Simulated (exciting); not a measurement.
# X-ray absorption near the O K edge of AlBO₃ from the Bethe–Salpeter equation

AlBO₃, trigonal, space group R3̄c (No. 167); a = 4.464 Å and c = 13.745 Å. The all-electron program exciting solved the Bethe–Salpeter equation for the O K edge on LDA bands, with 28 empty bands on 3 × 3 × 3 k-points and a Lorentzian half width of 0.45 eV. One curve leaves out the interaction between the excited electron and the core hole.

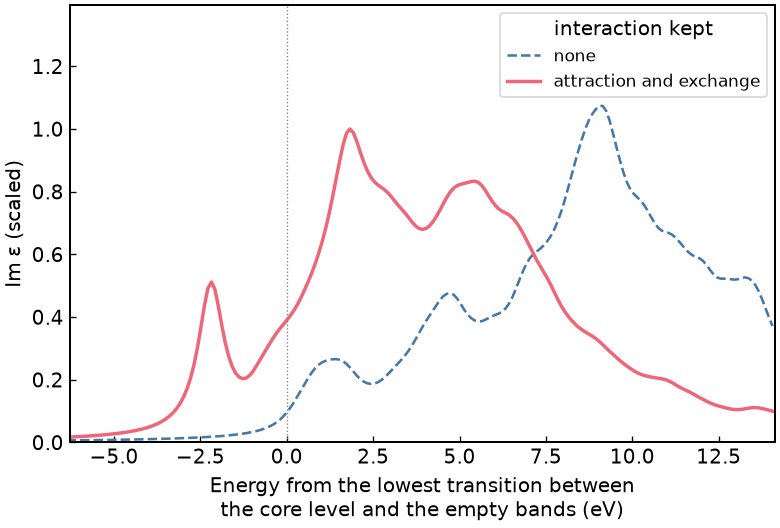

In the range drawn the curve without any interaction is highest at 9.1 eV, the one with the full interaction at 1.8 eV. Of the absorption drawn, the part below 3 eV rises from 10 to 40 %: the attraction between the electron and the hole moves weight down. The maximum at −2.2 eV lies under the onset: there the electron is bound to the core hole. On 27 k-points such energies aren't converged. Leaving out the exchange part of the interaction changes the curve by at most 6 % of its height. With 27 k-points the small features at higher energy aren't all real. Absolute edge energies aren't given, since Kohn–Sham levels miss them by far.

Values given without a source come from calculations.

Measured cost of this study's runs, whether or not they are used above (exciting, LDA, LAPW, AlBO3, 10 atoms, k-mesh 3×3×3), on shared hosts:

| run | empty bands | hardware | runs | wall time |
| --- | --- | --- | --- | --- |
| SCF | – | 2 MPI ranks of Intel Xeon at 2.50GHz (Skylake/Cascade Lake) | 2 | 5.7 to 6.7 min each |
| core-level BSE | 28 | 2 MPI ranks of Intel Xeon at 2.50GHz (Skylake/Cascade Lake) | 1 | 69 min |
| independent-particle core spectrum, from stored matrix elements | 28 | 2 threads of Intel Xeon at 2.50GHz (Skylake/Cascade Lake) | 1 | 3 s |
| core-level BSE without exchange, from stored matrix elements | 28 | 2 threads of Intel Xeon at 2.50GHz (Skylake/Cascade Lake) | 1 | 10 s |

Each time is that of one step. Some steps read the files of earlier runs, which need not all be listed here.
